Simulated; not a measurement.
## Run report: Cu₂F₂, single-point calculation

The run: single-point calculation of Cu₂F₂. Method and program: RKS PBE/def2-TZVP.

Some settings of this run were made unusual or wrong on purpose. The geometry comes from this level: PBE-D4/def2-SVP.

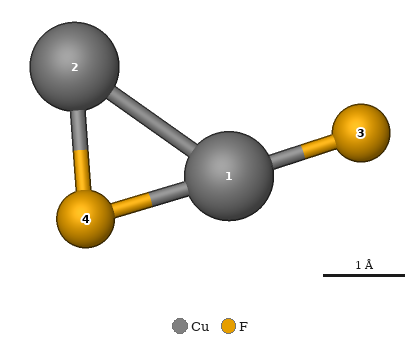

The structure (ball-and-stick view, seen on its broad side; atoms are numbered from 1 in the order of the input). Sticks mark near contacts.

## Input
```yaml
crystal:
  periodic: [false, false, false]
  atoms:
    - {symbol: Cu, position_ang: [0.431517, 0.440432, 0.067406]}
    - {symbol: Cu, position_ang: [-1.264211, -1.186394, -0.165025]}
    - {symbol: F, position_ang: [0.226691, 2.085380, 0.614513]}
    - {symbol: F, position_ang: [0.606003, -1.339418, -0.516903]}
basis:
  gaussian: {orbitals: def2-TZVP, final_grid: {core_spheres: 1, valence_spheres: 1, degree: 3}}
hamiltonian: {xc: {name: PBE}}
scf: {omitted_lower_state_checks: [starts]}
```

Command:
```bash
dft run in.yaml --threads 4 --pin off --events-out ev --progress --plain --max-ram 3916MiB
```

## Log
```
Functional definition: PBE
  name "PBE"
  cite "Perdew, Burke & Ernzerhof, Phys. Rev. Lett. 77, 3865 (1996) doi:10.1103/PhysRevLett.77.3865"
  parent pbe
  parameter kappa = 0.804
  parameter beta = 0.06672455060314922
  exchange = pbe_x(kappa = kappa, mu = beta*pi^2/3)
  correlation = pbe_c(beta = beta)
these checks for a lower state are left out or cut short: starts
1218 factors; their error is unknown
mean field evaluation 1: about -94693.2867 eV, gradient 8.2e1 eV
mean field evaluation 2: about -94387.9000 eV, gradient 5.1e2 eV
mean field evaluation 4: about -94695.4020 eV, gradient 7.5e1 eV
mean field evaluation 8: about -94701.4219 eV, gradient 2.7e0 eV
mean field evaluation 16: about -95109.4420 eV, gradient 1.9e1 eV
mean field evaluation 32: about -95239.8157 eV, gradient 4.5e1 eV
mean field -95193.45041984 eV, -3498.2947784910 hartree, gradient 4.9e-5 eV, S^2 0.000000; 0 other end points of the search recorded, 0 dependent functions left out
reference -95193.45043521 eV, -3498.2947790557 hartree; 38, 38 occupied and 114, 114 virtual orbitals, 1218 factors
Total energy: -95193.45043521 eV, -3498.2947790557 hartree
Checks for a lower state left out: starts
```

## What the run reported

| quantity | value |
| --- | --- |
| outcome | converged |
| total energy | −95193.4504 eV |
| SCF solution under orbital rotations | stable |
| hardware | 4 threads of Arm Neoverse V2, 23 GiB of memory available, shared host |
| wall time | 3.6 s (CPU time 12 s) |
| peak memory | 0.29 GiB |

## What went wrong

The input was spoiled on purpose: grid. The program still converged, but the numbers can't be taken as results for the intended system.
